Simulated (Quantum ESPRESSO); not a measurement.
# Collinear magnetic orders of EuF2 with Quantum ESPRESSO

Wanted: the moments of EuF2 and the energy of each order that was tried.

Main program and level: Quantum ESPRESSO 7.5; PBE; plane waves with SSSP 1.3 efficiency PBE potentials, no spin-orbit coupling.

The database entry behind the starting cell differs from later determinations by our own check (about 0.8 % short), so it need not match the best structure at ambient conditions.

## 1. Starting point

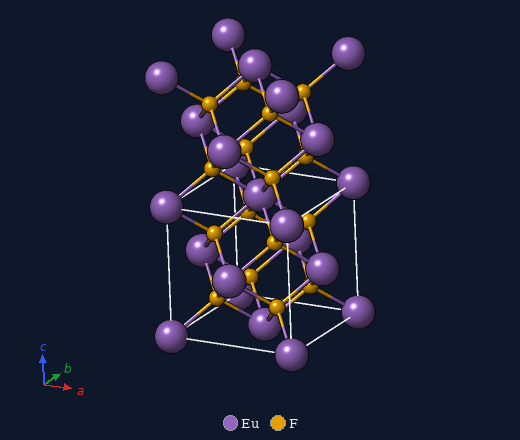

The cell as given, slightly off an axis (europium purple, fluorine orange). 1×1×2 cells are drawn. This picture shows the conventional cell, with its axes. Some periodic images of atoms are drawn too.

The cell comes from the Crystallography Open Database.

The settings of this session are cheaper than careful work needs (see the inputs), so it shows what such settings give, not the properties of the crystal.

## 2. Run 1 (ferro +)

The signs are those of the starting moments on the seeded atoms, the atoms that are given a moment.

pw.in

```
&CONTROL
  calculation = 'scf'
  prefix = 'pwscf'
  outdir = './tmp'
  pseudo_dir = './pseudo'
  disk_io = 'nowf'
/
&SYSTEM
  ibrav = 0
  celldm(1) = 8
  nat = 3
  ntyp = 2
  ecutwfc = 50
  ecutrho = 400
  nbnd = 33
  occupations = 'smearing'
  smearing = 'fd'
  degauss = 0.00367493
  nspin = 2
  starting_magnetization(1) = 0.4118
  starting_magnetization(2) = 0
/
&ELECTRONS
  conv_thr = 6d-09
  electron_maxstep = 150
  mixing_beta = 0.3
/
ATOMIC_SPECIES
Eu    151.9640 Eu.paw.z_17.atompaw.wentzcovitch.v1.2.upf
F      18.9984 f_pbe_v1.4.uspp.F.UPF
CELL_PARAMETERS alat
   0.0000000000000    0.6845532886457    0.6845532886457
   0.6845532886457    0.0000000000000    0.6845532886457
   0.6845532886457    0.6845532886457    0.0000000000000
ATOMIC_POSITIONS crystal
Eu      0.0000000000    0.0000000000    0.0000000000
F       0.2500000000    0.2500000000    0.2500000000
F       0.7500000000    0.7500000000    0.7500000000
K_POINTS automatic
4 4 4 0 0 0
```

Started as:

```sh
OMP_NUM_THREADS=1 mpirun -n 2 pw.x -nk 2 -in pw.in > pw.out
```

What it wrote:

```text
Program PWSCF v.7.5 starts

     file Eu.paw.z_17.atompaw.wentzcovitch.v1.2.upf: wavefunction(s)  6S 0P 5D 0D 4F 0F renormalized
     Message from routine setup:
     using ibrav=0 with symmetry is DISCOURAGED, use correct ibrav instead

     K-points division:     npool     =       2
     Subspace diagonalization in iterative solution of the eigenvalue problem:

     G-vector sticks info
     --------------------
     sticks:   dense  smooth     PW     G-vecs:    dense   smooth      PW
     Sum        1651     823    253                44375    15593    2637

     Using Slab Decomposition

     bravais-lattice index     =            0
     lattice parameter (alat)  =       8.0000  a.u.
     unit-cell volume          =     328.4897 (a.u.)^3
     number of atoms/cell      =            3
     number of atomic types    =            2
     number of electrons       =        31.00
     number of Kohn-Sham states=           33
     kinetic-energy cutoff     =      50.0000  Ry
     charge density cutoff     =     400.0000  Ry
     scf convergence threshold =      6.0E-09
     mixing beta               =       0.3000
     number of iterations used =            8  plain     mixing
     Exchange-correlation=  SLA  PW   PBX  PBC
                           (   1   4   3   4   0   0   0)

     celldm(1)=   8.000000  celldm(2)=   0.000000  celldm(3)=   0.000000
     celldm(4)=   0.000000  celldm(5)=   0.000000  celldm(6)=   0.000000

     crystal axes: (cart. coord. in units of alat)
               a(1) = (   0.000000   0.684553   0.684553 )
               a(2) = (   0.684553   0.000000   0.684553 )
               a(3) = (   0.684553   0.684553   0.000000 )

     reciprocal axes: (cart. coord. in units 2 pi/alat)
               b(1) = ( -0.730403  0.730403  0.730403 )
               b(2) = (  0.730403 -0.730403  0.730403 )
               b(3) = (  0.730403  0.730403 -0.730403 )

     PseudoPot. # 1 for Eu read from file:
     Eu.paw.z_17.atompaw.wentzcovitch.v1.2.upf
     Pseudo is Projector augmented-wave + core cor, Zval = 17.0
     Generated using ATOMPAW code
     Shape of augmentation charge: BESSEL
     Using radial grid of 1109 points,  8 beta functions with:
                l(1) =   0
                l(2) =   0
                l(3) =   1
                l(4) =   1
                l(5) =   2
                l(6) =   2
                l(7) =   3
                l(8) =   3
     Q(r) pseudized with 0 coefficients

     PseudoPot. # 2 for F  read from file:
     f_pbe_v1.4.uspp.F.UPF
     Pseudo is Ultrasoft, Zval =  7.0
     Generated by new atomic code, or converted to UPF format
     Using radial grid of  799 points,  4 beta functions with:
                l(1) =   0
                l(2) =   0
                l(3) =   1
                l(4) =   1
     Q(r) pseudized with  8 coefficients,  rinner =    0.950   0.950   0.950

     atomic species   valence    mass     pseudopotential
     Eu               17.00   151.96400     Eu( 1.00)
     F                 7.00    18.99840     F ( 1.00)

     Starting magnetic structure
     atomic species   magnetization
     Eu              0.412
     F               0.000

     48 Sym. Ops., with inversion, found

   Cartesian axes

     site n.     atom                  positions (alat units)
         1        Eu     tau(   1) = (   0.0000000   0.0000000   0.0000000  )
         2        F      tau(   2) = (   0.3422766   0.3422766   0.3422766  )
         3        F      tau(   3) = (   1.0268299   1.0268299   1.0268299  )

     number of k points=     8  Fermi-Dirac smearing, width (Ry)=  0.0037
                       cart. coord. in units 2pi/alat
        k(    1) = (   0.0000000   0.0000000   0.0000000), wk =   0.0156250
        k(    2) = (   0.1826008   0.1826008  -0.1826008), wk =   0.1250000
        k(    3) = (  -0.3652017  -0.3652017   0.3652017), wk =   0.0625000
        k(    4) = (   0.3652017   0.0000000   0.0000000), wk =   0.0937500
        k(    5) = (  -0.1826008  -0.5478025   0.5478025), wk =   0.3750000
        k(    6) = (   0.0000000  -0.3652017   0.3652017), wk =   0.1875000
        k(    7) = (  -0.7304033   0.0000000   0.0000000), wk =   0.0468750
        k(    8) = (  -0.7304033   0.3652017   0.0000000), wk =   0.0937500

     Dense  grid:    44375 G-vectors     FFT dimensions: (  50,  50,  50)

     Smooth grid:    15593 G-vectors     FFT dimensions: (  36,  36,  36)

     Generating pointlists ...
     new r_m :   0.2445 (alat units)  1.9564 (a.u.) for type    1
     new r_m :   0.2445 (alat units)  1.9564 (a.u.) for type    2

     Initial potential from superposition of free atoms

     starting charge      30.9953, renormalised to      31.0000
     Starting wfcs are   40 randomized atomic wfcs
     Checking if some PAW data can be deallocated...

     Self-consistent Calculation

     iteration #  1     ecut=    50.00 Ry     beta= 0.30
     Davidson diagonalization with overlap
     ethr =  1.00E-02,  avg # of iterations =  8.0

     total energy              =    -740.11074550 Ry
     estimated scf accuracy    <       0.74340013 Ry

     total magnetization       =     7.00 Bohr mag/cell
     absolute magnetization    =     7.15 Bohr mag/cell

     iteration #  2     ecut=    50.00 Ry     beta= 0.30
     Davidson diagonalization with overlap
     ethr =  2.40E-03,  avg # of iterations =  1.6

     total energy              =    -740.23226115 Ry
     estimated scf accuracy    <       0.13084667 Ry

     total magnetization       =     7.00 Bohr mag/cell
     absolute magnetization    =     7.14 Bohr mag/cell

     iteration #  3     ecut=    50.00 Ry     beta= 0.30
     Davidson diagonalization with overlap
     ethr =  4.22E-04,  avg # of iterations =  2.9

     total energy              =    -740.25105337 Ry
     estimated scf accuracy    <       0.03479628 Ry

     total magnetization       =     6.97 Bohr mag/cell
     absolute magnetization    =     7.04 Bohr mag/cell

     [... further iterations left out ...]

     iteration #  9     ecut=    50.00 Ry     beta= 0.30
     Davidson diagonalization with overlap
     ethr =  1.28E-07,  avg # of iterations =  1.9

     total energy              =    -740.27796553 Ry
     estimated scf accuracy    <       0.00000081 Ry

     total magnetization       =     6.97 Bohr mag/cell
     absolute magnetization    =     7.00 Bohr mag/cell

     iteration # 10     ecut=    50.00 Ry     beta= 0.30
     Davidson diagonalization with overlap
     ethr =  2.61E-09,  avg # of iterations =  2.1

     total energy              =    -740.27796588 Ry
     estimated scf accuracy    <       0.00000004 Ry

     total magnetization       =     6.97 Bohr mag/cell
     absolute magnetization    =     7.00 Bohr mag/cell

     iteration # 11     ecut=    50.00 Ry     beta= 0.30
     Davidson diagonalization with overlap
     ethr =  1.32E-10,  avg # of iterations =  3.3

     total energy              =    -740.27796593 Ry
     estimated scf accuracy    <       0.00000003 Ry

     total magnetization       =     6.97 Bohr mag/cell
     absolute magnetization    =     7.00 Bohr mag/cell

     iteration # 12     ecut=    50.00 Ry     beta= 0.30
     Davidson diagonalization with overlap
     ethr =  8.56E-11,  avg # of iterations =  2.0

     Magnetic moment per site  (integrated on atomic sphere of radius R)
     atom   1 (R=0.245)  charge= 13.6592  magn=  6.6769
     atom   2 (R=0.245)  charge=  7.2617  magn=  0.0027
     atom   3 (R=0.245)  charge=  7.2617  magn=  0.0027

     End of self-consistent calculation

     [... lines left out ...]
     the Fermi energy is    12.1117 ev

!    total energy              =    -740.27796594 Ry
     estimated scf accuracy    <          3.9E-10 Ry
     smearing contrib. (-TS)   =      -0.00061588 Ry
     internal energy E=F+TS    =    -740.27735006 Ry

     The total energy is F=E-TS. E is the sum of the following terms:
     one-electron contribution =    -121.20491904 Ry
     hartree contribution      =      84.58630382 Ry
     xc contribution           =     -40.32008715 Ry
     ewald contribution        =    -206.59978236 Ry
     one-center paw contrib.   =    -456.73886534 Ry

     total magnetization       =     6.97 Bohr mag/cell
     absolute magnetization    =     7.00 Bohr mag/cell

     convergence has been achieved in  12 iterations

=------------------------------------------------------------------------------=
   JOB DONE.
=------------------------------------------------------------------------------=
```

The job ended after 49 s (2 MPI ranks of Arm Neoverse V1, shared host; peak memory 0.58 GiB).

Spin moment in the atom's sphere by atom:

| atom | spin moment in the atom's sphere (μB) |
| --- | --- |
| Eu1 | 6.68 |
| F2 | 0.00 |
| F3 | 0.00 |

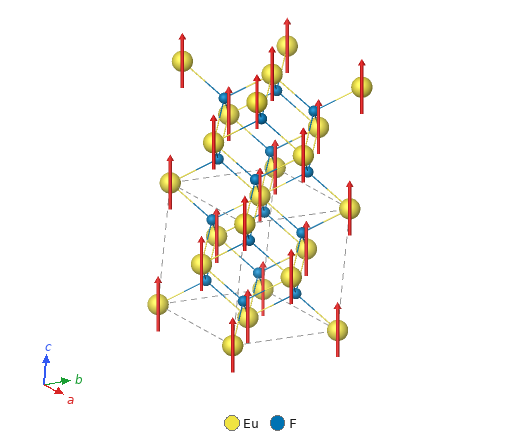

Spin moment in the atom's sphere as arrows, the longest 6.68 μB. Up and down stand for the sign. Arrows give size and sign along the axis of quantisation, drawn up and down the page. 1×1×2 conventional cells are drawn. Some periodic images of atoms are drawn too.

Read from the output:

```
smearing term TS       : 0.008379 eV
magnetization          : 6.97 μB
absolute magnetization : 7.002 μB
final state            : ferromagnetic
```

## 3. Run 2, typed as antiferro q=(0,1/2,1/2) +−

The cell is doubled to 6 atoms to hold this order. The wavevector q is in fractions of the reciprocal vectors of the crystal's primitive cell, as the cells of these inputs are built from it; moments change sign between cells as cos(2π q·R).

pw.in

```
&CONTROL
  calculation = 'scf'
  prefix = 'pwscf'
  outdir = './tmp'
  pseudo_dir = './pseudo'
  disk_io = 'nowf'
/
&SYSTEM
  ibrav = 0
  celldm(1) = 8
  nat = 6
  ntyp = 3
  ecutwfc = 50
  ecutrho = 400
  nbnd = 48
  occupations = 'smearing'
  smearing = 'fd'
  degauss = 0.00367493
  nspin = 2
  starting_magnetization(1) = 0.4118
  starting_magnetization(2) = -0.4118
  starting_magnetization(3) = 0
/
&ELECTRONS
  conv_thr = 1.2d-08
  electron_maxstep = 150
  mixing_beta = 0.3
/
ATOMIC_SPECIES
Eu1   151.9640 Eu.paw.z_17.atompaw.wentzcovitch.v1.2.upf
Eu2   151.9640 Eu.paw.z_17.atompaw.wentzcovitch.v1.2.upf
F      18.9984 f_pbe_v1.4.uspp.F.UPF
CELL_PARAMETERS alat
   0.0000000000000    0.6845532886457    0.6845532886457
   1.3691065772914    0.0000000000000    1.3691065772914
   1.3691065772914    0.6845532886457    0.6845532886457
ATOMIC_POSITIONS crystal
Eu1     0.0000000000    0.0000000000    0.0000000000
Eu2     0.0000000000    0.5000000000    0.0000000000
F       0.2500000000    0.0000000000    0.2500000000
F       0.2500000000    0.5000000000    0.2500000000
F       0.7500000000    0.0000000000    0.7500000000
F       0.7500000000    0.5000000000    0.7500000000
K_POINTS automatic
4 2 4 0 0 0
```

What it wrote:

```text
[banner, memory and clock lines left out]
Program PWSCF v.7.5 starts

     file Eu.paw.z_17.atompaw.wentzcovitch.v1.2.upf: wavefunction(s)  6S 0P 5D 0D 4F 0F renormalized
     file Eu.paw.z_17.atompaw.wentzcovitch.v1.2.upf: wavefunction(s)  6S 0P 5D 0D 4F 0F renormalized
     Message from routine setup:
     using ibrav=0 with symmetry is DISCOURAGED, use correct ibrav instead

     bravais-lattice index     =            0
     lattice parameter (alat)  =       8.0000  a.u.
     unit-cell volume          =     656.9794 (a.u.)^3
     number of atoms/cell      =            6
     number of atomic types    =            3
     number of electrons       =        62.00
     number of Kohn-Sham states=           48
     kinetic-energy cutoff     =      50.0000  Ry
     charge density cutoff     =     400.0000  Ry
     scf convergence threshold =      1.2E-08
     mixing beta               =       0.3000
     number of iterations used =            8  plain     mixing
     Exchange-correlation=  SLA  PW   PBX  PBC
                           (   1   4   3   4   0   0   0)

     celldm(1)=   8.000000  celldm(2)=   0.000000  celldm(3)=   0.000000
     celldm(4)=   0.000000  celldm(5)=   0.000000  celldm(6)=   0.000000

     crystal axes: (cart. coord. in units of alat)
               a(1) = (   0.000000   0.684553   0.684553 )
               a(2) = (   1.369107   0.000000   1.369107 )
               a(3) = (   1.369107   0.684553   0.684553 )

     reciprocal axes: (cart. coord. in units 2 pi/alat)
               b(1) = ( -0.730403  0.730403  0.730403 )
               b(2) = (  0.000000 -0.730403  0.730403 )
               b(3) = (  0.730403  0.730403 -0.730403 )

     PseudoPot. # 1 for Eu read from file:
     Eu.paw.z_17.atompaw.wentzcovitch.v1.2.upf
     Pseudo is Projector augmented-wave + core cor, Zval = 17.0

     PseudoPot. # 2 for Eu read from file:
     Eu.paw.z_17.atompaw.wentzcovitch.v1.2.upf
     Pseudo is Projector augmented-wave + core cor, Zval = 17.0

     PseudoPot. # 3 for F  read from file:
     f_pbe_v1.4.uspp.F.UPF
     Pseudo is Ultrasoft, Zval =  7.0

     atomic species   valence    mass     pseudopotential
     Eu1              17.00   151.96400     Eu( 1.00)
     Eu2              17.00   151.96400     Eu( 1.00)
     F                 7.00    18.99840     F ( 1.00)

     Starting magnetic structure
     atomic species   magnetization
     Eu1             0.412
     Eu2            -0.412
     F               0.000

     16 Sym. Ops., with inversion, found

   Cartesian axes

     site n.     atom                  positions (alat units)
         1        Eu1    tau(   1) = (   0.0000000   0.0000000   0.0000000  )
         2        Eu2    tau(   2) = (   0.6845533   0.0000000   0.6845533  )
         3        F      tau(   3) = (   0.3422766   0.3422766   0.3422766  )
         4        F      tau(   4) = (   1.0268299   0.3422766   1.0268299  )
         5        F      tau(   5) = (   1.0268299   1.0268299   1.0268299  )
         6        F      tau(   6) = (   1.7113832   1.0268299   1.7113832  )

     number of k points=    10  Fermi-Dirac smearing, width (Ry)=  0.0037
                       cart. coord. in units 2pi/alat
        k(    1) = (   0.0000000   0.0000000   0.0000000), wk =   0.0312500
        k(    2) = (   0.1826008   0.1826008  -0.1826008), wk =   0.2500000
        k(    3) = (  -0.3652017  -0.3652017   0.3652017), wk =   0.0625000
        k(    4) = (  -0.0000000   0.3652017  -0.3652017), wk =   0.0625000
        k(    5) = (  -0.3652017   0.0000000   0.0000000), wk =   0.0312500
        [... 5 further k-points ...]

     Dense  grid:    88753 G-vectors     FFT dimensions: (  50, 100,  90)

     Smooth grid:    31285 G-vectors     FFT dimensions: (  36,  72,  64)

     Generating pointlists ...
     new r_m :   0.2445 (alat units)  1.9564 (a.u.) for type    1
     new r_m :   0.2445 (alat units)  1.9564 (a.u.) for type    2
     new r_m :   0.2445 (alat units)  1.9564 (a.u.) for type    3

     Initial potential from superposition of free atoms

     starting charge      61.9906, renormalised to      62.0000
     Starting wfcs are   80 randomized atomic wfcs
     Checking if some PAW data can be deallocated...

     Self-consistent Calculation

     iteration #  1     ecut=    50.00 Ry     beta= 0.30
     Davidson diagonalization with overlap
     ethr =  1.00E-02,  avg # of iterations =  2.0

     total energy              =   -1480.20814152 Ry
     estimated scf accuracy    <       1.50146721 Ry

     total magnetization       =    -0.00 Bohr mag/cell
     absolute magnetization    =    14.16 Bohr mag/cell

     iteration #  2     ecut=    50.00 Ry     beta= 0.30
     Davidson diagonalization with overlap
     ethr =  2.42E-03,  avg # of iterations =  2.0

     total energy              =   -1480.45291265 Ry
     estimated scf accuracy    <       0.28381755 Ry

     total magnetization       =     0.00 Bohr mag/cell
     absolute magnetization    =    14.16 Bohr mag/cell

     [... further iterations left out ...]

     iteration # 17     ecut=    50.00 Ry     beta= 0.30
     Davidson diagonalization with overlap
     ethr =  1.05E-10,  avg # of iterations =  2.5

     total energy              =   -1480.55562743 Ry
     estimated scf accuracy    <       0.00000001 Ry

     total magnetization       =     0.00 Bohr mag/cell
     absolute magnetization    =    13.92 Bohr mag/cell

     iteration # 18     ecut=    50.00 Ry     beta= 0.30
     Davidson diagonalization with overlap
     ethr =  2.20E-11,  avg # of iterations =  2.2

     Magnetic moment per site  (integrated on atomic sphere of radius R)
     atom   1 (R=0.245)  charge= 13.6611  magn=  6.6741
     atom   2 (R=0.245)  charge= 13.6611  magn= -6.6741
     atom   3 (R=0.245)  charge=  7.2619  magn= -0.0000
     atom   4 (R=0.245)  charge=  7.2619  magn=  0.0000
     atom   5 (R=0.245)  charge=  7.2619  magn= -0.0000
     atom   6 (R=0.245)  charge=  7.2619  magn=  0.0000

     End of self-consistent calculation

     [... lines left out ...]
     the Fermi energy is    12.1333 ev

!    total energy              =   -1480.55562743 Ry
     estimated scf accuracy    <          1.2E-09 Ry
     smearing contrib. (-TS)   =      -0.00122676 Ry
     internal energy E=F+TS    =   -1480.55440067 Ry

     The total energy is F=E-TS. E is the sum of the following terms:
     one-electron contribution =    -242.44817078 Ry
     hartree contribution      =     169.21157707 Ry
     xc contribution           =     -80.64509797 Ry
     ewald contribution        =    -413.19956471 Ry
     one-center paw contrib.   =    -913.47314428 Ry

     total magnetization       =     0.00 Bohr mag/cell
     absolute magnetization    =    13.92 Bohr mag/cell

     convergence has been achieved in  18 iterations
```

Run time: 4 min. Hardware: 2 MPI ranks; peak memory 1.1 GiB; 8 min of CPU time.

Spin moment in the atom's sphere by atom:

| atom | spin moment in the atom's sphere (μB) |
| --- | --- |
| Eu1 | 6.67 |
| Eu2 | -6.67 |
| F3 | 0.00 |
| F4 | 0.00 |
| F5 | 0.00 |
| F6 | 0.00 |

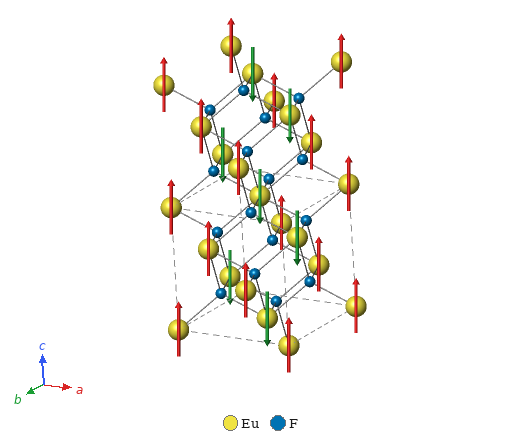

Spin moment in the atom's sphere as arrows, the longest 6.67 μB. Up and down stand for the sign. Arrows give size and sign along the axis of quantisation, drawn up and down the page. The two directions have two colours. 1×1×2 conventional cells are drawn. Some periodic images of atoms are drawn too.

Numbers from this step:

```
smearing term TS       : 0.01669 eV
magnetization          : 0 μB
absolute magnetization : 13.92 μB
final state            : antiferromagnetic
```

[end of part 1 of 2]

[Logs and program files are shortened in this print: banners, set-up blocks, solver, clock and traceback lines can be left out without a mark of their own.]

[Logs are printed without paths, hosts, clocks, repeated set-up lines and the standing remarks that a program may print on its own settings, such as how far it seeks lower states.]

[Hosts, paths, dates, database ids (printed as entryN), source tags and the programs' standing remarks are cut or masked in the printed files.]

[Where a cell is said to come from a database of computed structures, the database is the Materials Project.]
